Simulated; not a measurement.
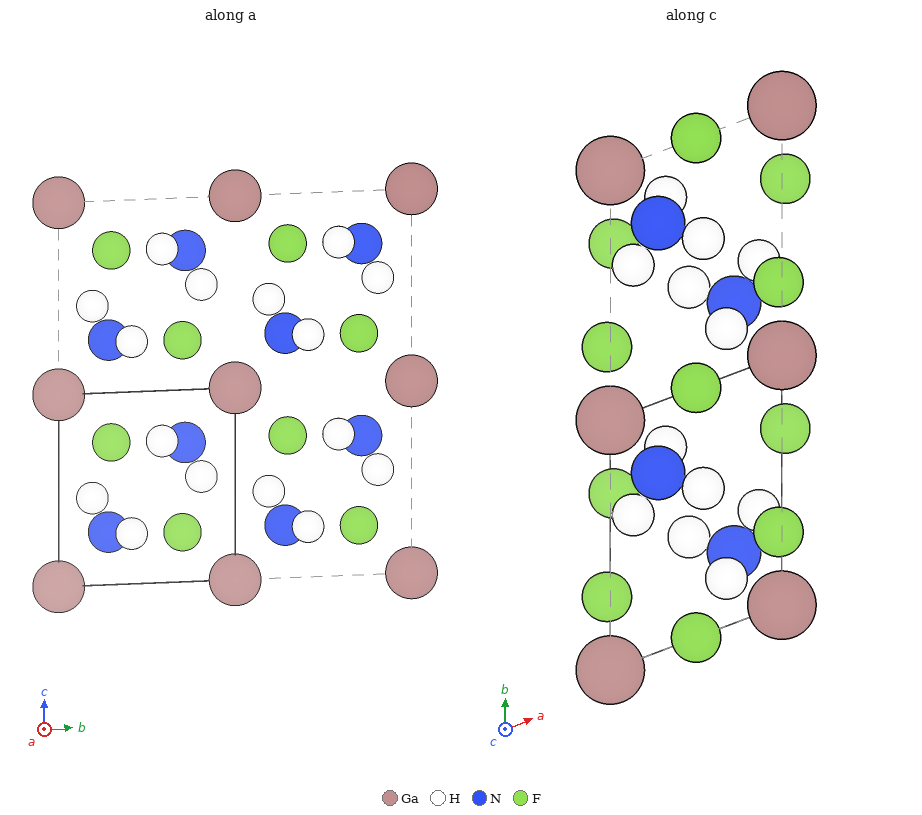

Shown here is a spheres-only view of the crystal, taken along the a axis and along the c axis. The structure is repeated 1×2×2 times; solid lines mark one unit cell.

GaH6N2F3, a = 4.03 Å, b = 5.20 Å, c = 5.58 Å, α = 80.00°, β = 68.86°, γ = 67.19°.

Theory: DFT PBE+D3(BJ), scalar-relativistic, plane waves, PAW. Numerical settings: a kinetic-energy cutoff of 420 eV, k-points about 0.30 Å⁻¹ apart, Gaussian smearing of 0.02 eV, no spin polarisation.

Q: What is the band gap, if any?

A: An insulator at this level, with a gap of 5.35 eV on the k-mesh (the true edges may lie between mesh points, so the gap can be somewhat smaller).

The structure comes from a structure listed in the Materials Project. This is the structure after a relaxation with DFT PBE+D3(BJ), scalar-relativistic, plane waves, PAW.

Time and hardware: the PBE+D3(BJ) cell relaxation behind this (12 atoms in its input) took 8.6 min of wall time on 2 threads of Arm Neoverse V2, with a peak memory of 0.65 GiB. The host was shared, so the time is rough. The program was a development build.
